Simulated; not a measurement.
Molecular dynamics, with input and output: C₃H₇FOZn (part 1 of 3)

System: C₃H₇FOZn, SMILES CC(C)[O][Zn][F].
Method: RKS BLYP/def2-SVP.

The geometry comes from this level: PBE0-D4/def2-TZVP.

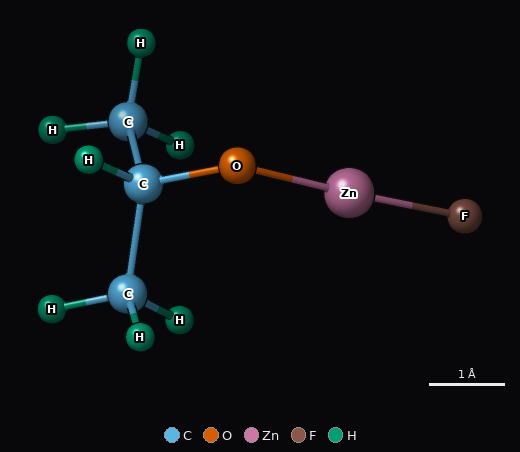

Figure 1. The structure as given in the input (ball-and-stick view, seen at a tilt). Sticks mark near contacts. Bond lengths as drawn: C–C 1.52 Å, C–H 1.09 to 1.10 Å, C–O 1.41 Å, F–Zn 1.74 Å and O–Zn 1.76 Å.

Input
```yaml
crystal:
  periodic: [false, false, false]
  atoms:
    - {symbol: C, position_ang: [-0.664652, -0.223730, 1.244471]}
    - {symbol: C, position_ang: [0.571713, 0.156286, 0.451888]}
    - {symbol: C, position_ang: [0.950747, -0.918154, -0.549699]}
    - {symbol: O, position_ang: [0.416362, 1.408516, -0.172745]}
    - {symbol: Zn, position_ang: [-0.824246, 1.692077, -1.394684]}
    - {symbol: F, position_ang: [-2.000957, 2.106223, -2.609631]}
    - {symbol: H, position_ang: [-0.513766, -1.147312, 1.809243]}
    - {symbol: H, position_ang: [-1.514617, -0.386288, 0.568164]}
    - {symbol: H, position_ang: [-0.929380, 0.571462, 1.943644]}
    - {symbol: H, position_ang: [1.407103, 0.281798, 1.155396]}
    - {symbol: H, position_ang: [0.124721, -1.091335, -1.252470]}
    - {symbol: H, position_ang: [1.167691, -1.869779, -0.057674]}
    - {symbol: H, position_ang: [1.829679, -0.614463, -1.121104]}
basis:
  gaussian: {orbitals: def2-SVP}
hamiltonian: {xc: {name: BLYP}}
md: {timestep: 1 fs, n_steps: 30, ensemble: nvt_nose_hoover, temperature: 1000, initial_velocities: maxwell_boltzmann, seed: 422}
```

Machine: 4 threads of Arm Neoverse V2, 23 GiB of memory available, shared host.

Command:
```bash
dft run in.yaml --threads 4 --pin off --events-out ev --progress --plain --max-ram 11315MiB
```

The program's output
```
Functional definition: BLYP
  name "BLYP"
  cite "Becke, Phys. Rev. A 38, 3098 (1988) doi:10.1103/PhysRevA.38.3098"
  cite "Lee, Yang & Parr, Phys. Rev. B 37, 785 (1988) doi:10.1103/PhysRevB.37.785"
  parameter beta = 0.0042
  parameter a = 0.04918
  parameter b = 0.132
  parameter c = 0.2533
  parameter d = 0.349
  exchange = b88_x(beta = beta)
  correlation = lyp_c(a = a, b = b, c = c, d = d)
1529 factors; their error is unknown
mean field evaluation 1: about -56375.7610 eV, gradient 1.0e2 eV
mean field evaluation 2: about -56251.7349 eV, gradient 2.4e2 eV
mean field evaluation 4: about -56395.6146 eV, gradient 2.2e1 eV
mean field evaluation 8: about -56396.4132 eV, gradient 2.6e-1 eV
mean field evaluation 16: about -56396.3335 eV, gradient 2.2e-3 eV
mean field -56396.33345931 eV, -2072.5270278217 hartree, gradient 2.2e-5 eV, S^2 0.000000; 0 other end points of the search recorded, 0 dependent functions left out
the calculation of the forces begins
reference -56396.33382675 eV, -2072.5270413251 hartree; 36, 36 occupied and 100, 100 virtual orbitals, 1529 factors
md step     0: t =     0.00 fs  T =  1000.0 K  F+E_penalty+E_count = -56396.33345931 eV  E_kin = 1.421860 eV  conserved = -56394.91159932 eV  (30 SCF iters)
these checks for a lower state are left out or cut short: starts, cluster_reference, orbital_swaps, neighbouring_geometries, increment
1529 factors; their error is unknown
mean field -56396.27064915 eV, -2072.5247195910 hartree, gradient 9.3e-6 eV, S^2 0.000000; 0 other end points of the search recorded, 0 dependent functions left out
the calculation of the forces begins
reference -56396.27101729 eV, -2072.5247331200 hartree; 36, 36 occupied and 100, 100 virtual orbitals, 1529 factors
md step     1: t =     1.00 fs  T =   957.5 K  F+E_penalty+E_count = -56396.27064915 eV  E_kin = 1.361419 eV  conserved = -56394.90923111 eV  (32 SCF iters)
[... from here on the SCF iterations and repeated set-up lines of each step are left out, up to the last step ...]
md step     2: t =     2.00 fs  T =   801.9 K  F+E_penalty+E_count = -56396.04100168 eV  E_kin = 1.140132 eV  conserved = -56394.90088580 eV  (32 SCF iters)
md step     3: t =     3.00 fs  T =   614.9 K  F+E_penalty+E_count = -56395.76801967 eV  E_kin = 0.874249 eV  conserved = -56394.89383771 eV  (33 SCF iters)
md step     4: t =     4.00 fs  T =   473.6 K  F+E_penalty+E_count = -56395.56346459 eV  E_kin = 0.673359 eV  conserved = -56394.89027036 eV  (31 SCF iters)
md step     5: t =     5.00 fs  T =   416.7 K  F+E_penalty+E_count = -56395.48364884 eV  E_kin = 0.592539 eV  conserved = -56394.89142002 eV  (31 SCF iters)
md step     6: t =     6.00 fs  T =   430.1 K  F+E_penalty+E_count = -56395.50887971 eV  E_kin = 0.611568 eV  conserved = -56394.89783125 eV  (32 SCF iters)
md step     7: t =     7.00 fs  T =   449.6 K  F+E_penalty+E_count = -56395.54352193 eV  E_kin = 0.639315 eV  conserved = -56394.90501528 eV  (32 SCF iters)
md step     8: t =     8.00 fs  T =   419.0 K  F+E_penalty+E_count = -56395.49601929 eV  E_kin = 0.595695 eV  conserved = -56394.90148630 eV  (32 SCF iters)
md step     9: t =     9.00 fs  T =   388.0 K  F+E_penalty+E_count = -56395.43744082 eV  E_kin = 0.551626 eV  conserved = -56394.88737100 eV  (32 SCF iters)
md step    10: t =    10.00 fs  T =   475.2 K  F+E_penalty+E_count = -56395.56302366 eV  E_kin = 0.675659 eV  conserved = -56394.88941947 eV  (32 SCF iters)
md step    11: t =    11.00 fs  T =   658.7 K  F+E_penalty+E_count = -56395.84071081 eV  E_kin = 0.936643 eV  conserved = -56394.90686171 eV  (31 SCF iters)
md step    12: t =    12.00 fs  T =   783.3 K  F+E_penalty+E_count = -56396.02264399 eV  E_kin = 1.113800 eV  conserved = -56394.91264781 eV  (31 SCF iters)
md step    13: t =    13.00 fs  T =   774.3 K  F+E_penalty+E_count = -56396.00253026 eV  E_kin = 1.100942 eV  conserved = -56394.90653391 eV  (31 SCF iters)
md step    14: t =    14.00 fs  T =   678.3 K  F+E_penalty+E_count = -56395.85700570 eV  E_kin = 0.964460 eV  conserved = -56394.89860619 eV  (31 SCF iters)
md step    15: t =    15.00 fs  T =   576.9 K  F+E_penalty+E_count = -56395.70646917 eV  E_kin = 0.820335 eV  conserved = -56394.89321612 eV  (32 SCF iters)
md step    16: t =    16.00 fs  T =   528.8 K  F+E_penalty+E_count = -56395.63604727 eV  E_kin = 0.751929 eV  conserved = -56394.89216810 eV  (32 SCF iters)
md step    17: t =    17.00 fs  T =   544.2 K  F+E_penalty+E_count = -56395.66123635 eV  E_kin = 0.773733 eV  conserved = -56394.89656438 eV  (31 SCF iters)
md step    18: t =    18.00 fs  T =   575.5 K  F+E_penalty+E_count = -56395.71297953 eV  E_kin = 0.818260 eV  conserved = -56394.90491095 eV  (34 SCF iters)
md step    19: t =    19.00 fs  T =   543.2 K  F+E_penalty+E_count = -56395.67042876 eV  E_kin = 0.772378 eV  conserved = -56394.90944039 eV  (32 SCF iters)
md step    20: t =    20.00 fs  T =   421.7 K  F+E_penalty+E_count = -56395.48639068 eV  E_kin = 0.599582 eV  conserved = -56394.89929712 eV  (32 SCF iters)
md step    21: t =    21.00 fs  T =   319.1 K  F+E_penalty+E_count = -56395.32470713 eV  E_kin = 0.453700 eV  conserved = -56394.88440014 eV  (33 SCF iters)
md step    22: t =    22.00 fs  T =   360.7 K  F+E_penalty+E_count = -56395.39049269 eV  E_kin = 0.512856 eV  conserved = -56394.89192907 eV  (33 SCF iters)
md step    23: t =    23.00 fs  T =   486.2 K  F+E_penalty+E_count = -56395.58316375 eV  E_kin = 0.691258 eV  conserved = -56394.90739768 eV  (32 SCF iters)
md step    24: t =    24.00 fs  T =   549.7 K  F+E_penalty+E_count = -56395.67345717 eV  E_kin = 0.781599 eV  conserved = -56394.90889506 eV  (32 SCF iters)
md step    25: t =    25.00 fs  T =   513.8 K  F+E_penalty+E_count = -56395.61378505 eV  E_kin = 0.730505 eV  conserved = -56394.90197600 eV  (31 SCF iters)
md step    26: t =    26.00 fs  T =   437.8 K  F+E_penalty+E_count = -56395.49689966 eV  E_kin = 0.622553 eV  conserved = -56394.89459536 eV  (32 SCF iters)
md step    27: t =    27.00 fs  T =   397.8 K  F+E_penalty+E_count = -56395.43460110 eV  E_kin = 0.565667 eV  conserved = -56394.89061607 eV  (32 SCF iters)
md step    28: t =    28.00 fs  T =   435.6 K  F+E_penalty+E_count = -56395.48834657 eV  E_kin = 0.619365 eV  conserved = -56394.89216859 eV  (33 SCF iters)
md step    29: t =    29.00 fs  T =   533.2 K  F+E_penalty+E_count = -56395.63278989 eV  E_kin = 0.758203 eV  conserved = -56394.89960548 eV  (33 SCF iters)
these checks for a lower state are left out or cut short: starts, cluster_reference, orbital_swaps, neighbouring_geometries, increment
1529 factors; their error is unknown
mean field -56395.75445105 eV, -2072.5057496607 hartree, gradient 1.2e-5 eV, S^2 0.000000; 0 other end points of the search recorded, 0 dependent functions left out
the calculation of the forces begins
reference -56395.75482434 eV, -2072.5057633788 hartree; 36, 36 occupied and 100, 100 virtual orbitals, 1529 factors
1529 factors; their error is unknown
mean field evaluation 256: about -56395.8405 eV, gradient 3.1e-1 eV
mean field -56395.75445105 eV, -2072.5057496607 hartree, gradient 2.4e-5 eV, S^2 0.000000; 1 other end points of the search recorded, 0 dependent functions left out
the calculation of the forces begins
reference -56395.75482434 eV, -2072.5057633788 hartree; 36, 36 occupied and 100, 100 virtual orbitals, 1529 factors
md step    30: t =    30.00 fs  T =   613.6 K  F+E_penalty+E_count = -56395.75445105 eV  E_kin = 0.872492 eV  conserved = -56394.90922736 eV  (34 SCF iters)
```

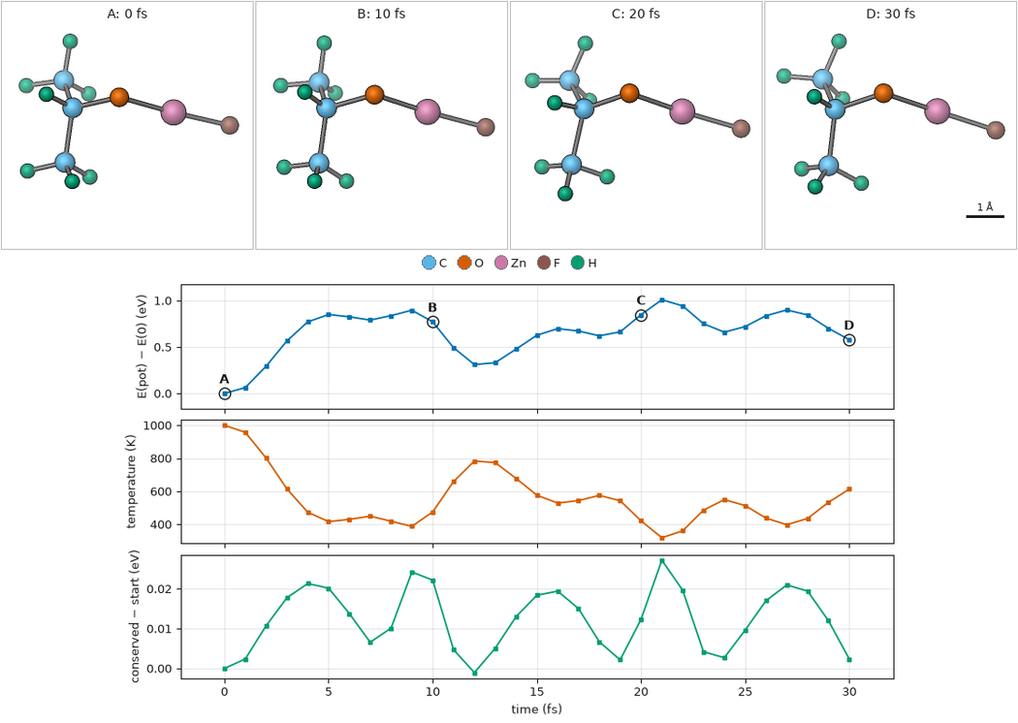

Figure 2. Frames of the molecular dynamics (ball-and-stick, seen at a tilt) above the curves, on which the letters mark them. The trajectory kept here has 31 frames over 30 fs. The temperature starts at 1000 K, ranges from 319 to 1000 K and averages 490 K over the second half. The potential energy ends 0.579 eV above its first value. The conserved quantity stays within 0.028 eV. After an unweighted best fit of the last frame on the first, the root-mean-square displacement is 0.31 Å, and H12 has moved furthest (0.59 Å).

```
Total energy: -56395.75482434 eV, -2072.5057633788 hartree
Atom 0 at    -0.554418    -0.266886     1.350147 Å, force    -0.148547     1.251838    -1.045638 eV/Å
Atom 1 at     0.685710     0.163729     0.423698 Å, force    -0.662039     1.079500     0.523541 eV/Å
Atom 2 at     0.905125    -1.008024    -0.627214 Å, force     0.547550     0.473082     0.315836 eV/Å
Atom 3 at     0.442070     1.525871    -0.108427 Å, force    -0.870523    -1.334458    -0.793443 eV/Å
Atom 4 at    -0.906036     1.677422    -1.367731 Å, force     0.933901     0.132102     0.537821 eV/Å
Atom 5 at    -1.857040     2.157140    -2.754124 Å, force    -0.265564    -0.023242    -0.118335 eV/Å
Atom 6 at    -0.376921    -1.040402     2.101553 Å, force     0.351693    -0.439205     0.201163 eV/Å
Atom 7 at    -1.340576    -0.642364     0.639598 Å, force     0.172668    -0.071701     0.255910 eV/Å
Atom 8 at    -1.050780     0.605472     1.860803 Å, force     0.628245    -0.232116    -0.154853 eV/Å
Atom 9 at     1.627807     0.468406     0.997926 Å, force    -0.672737    -1.250698    -0.116617 eV/Å
Atom 10 at     0.226268    -0.966977    -1.534274 Å, force     0.627569     0.606989     0.287359 eV/Å
Atom 11 at     0.528942    -1.948457    -0.179165 Å, force     0.498111    -0.195268     0.277032 eV/Å
Atom 12 at     2.012888    -1.106969    -0.886608 Å, force    -1.140328     0.003178    -0.169774 eV/Å
Dipole moment:     0.067314    -0.403095     0.295245 e Å
```

Trajectory as extended XYZ (Å, eV, eV/Å), 31 frames, from step=0 to step=30
```
13
Properties=species:S:1:pos:R:3:forces:R:3 step=0 time_fs=0.0 energy=-56396.33346 temperature=1000.0
C    -0.6647   -0.2237    1.2445   -0.0049  -0.0565   0.1094
C     0.5717    0.1563    0.4519   -0.1249  -0.0810  -0.0821
C     0.9507   -0.9182   -0.5497    0.0800  -0.0927   0.0158
O     0.4164    1.4085   -0.1727    0.4054   0.6671   0.1054
Zn   -0.8242    1.6921   -1.3947   -0.2959   0.0037  -0.2669
F    -2.0010    2.1062   -2.6096   -0.1652   0.1018  -0.1876
H    -0.5138   -1.1473    1.8092    0.0331  -0.4704   0.3231
H    -1.5146   -0.3863    0.5682   -0.4069  -0.0632  -0.3026
H    -0.9294    0.5715    1.9436   -0.1627   0.3932   0.3590
H     1.4071    0.2818    1.1554    0.4368   0.0573   0.3714
H     0.1247   -1.0913   -1.2525   -0.3712  -0.0785  -0.3426
H     1.1677   -1.8698   -0.0577    0.1352  -0.5143   0.2096
H     1.8297   -0.6145   -1.1211    0.4412   0.1336  -0.3120
13
Properties=species:S:1:pos:R:3:forces:R:3 step=1 time_fs=1.0 energy=-56396.27065 temperature=957.5
C    -0.6572   -0.2180    1.2310   -0.6028  -1.1747   0.5756
C     0.5808    0.1529    0.4507    0.1509   0.5949   0.3836
C     0.9408   -0.9206   -0.5532    0.1841  -0.5898   0.5643
O     0.4112    1.4118   -0.1683    0.4784   0.6498  -0.0303
Zn   -0.8258    1.6910   -1.3922   -0.3626   0.0353  -0.3546
F    -1.9970    2.1085   -2.6159   -0.1190   0.0793  -0.1337
H    -0.4496   -1.1526    1.8266   -0.3266   0.3138  -0.2290
H    -1.5652   -0.4144    0.5717    0.6724   0.1311   0.3144
H    -0.9142    0.5665    1.9486   -0.1906   0.3734   0.2501
H     1.4340    0.3459    1.1841   -0.4282  -0.4953  -0.4174
H     0.1242   -1.1172   -1.2641   -0.2761   0.1612  -0.3109
H     1.1312   -1.8838   -0.0480    0.1356  -0.2023   0.0831
H     1.8435   -0.6254   -1.0683    0.6845   0.1234  -0.6950
13
Properties=species:S:1:pos:R:3:forces:R:3 step=2 time_fs=2.0 energy=-56396.04100 temperature=801.9
C    -0.6503   -0.2133    1.2181   -0.9952  -1.8824   1.2578
C     0.5900    0.1500    0.4498    0.1814   1.2335   0.6376
C     0.9309   -0.9235   -0.5563    0.4927  -1.0207   0.8085
O     0.4064    1.4154   -0.1639    0.5582   0.6215  -0.1421
Zn   -0.8275    1.6900   -1.3898   -0.4269   0.0662  -0.4431
F    -1.9931    2.1107   -2.6223   -0.0730   0.0565  -0.0782
H    -0.3886   -1.1548    1.8418   -0.6869   0.8482  -0.6451
H    -1.6093   -0.4412    0.5782    1.4807   0.3095   0.6677
H    -0.9008    0.5650    1.9560   -0.1810   0.2290   0.0307
H     1.4568    0.4052    1.2089   -0.9974  -1.0057  -0.9682
H     0.1210   -1.1416   -1.2786   -0.0830   0.3989  -0.1942
H     1.0960   -1.8997   -0.0376    0.1349   0.1498  -0.0756
H     1.8638   -0.6352   -1.0222    0.5955  -0.0042  -0.8558
```

The run behind this (13 atoms in its input) took 62 s of wall time on 4 threads of Arm Neoverse V2. The machine was shared, so the time is rough. The program was a development build.
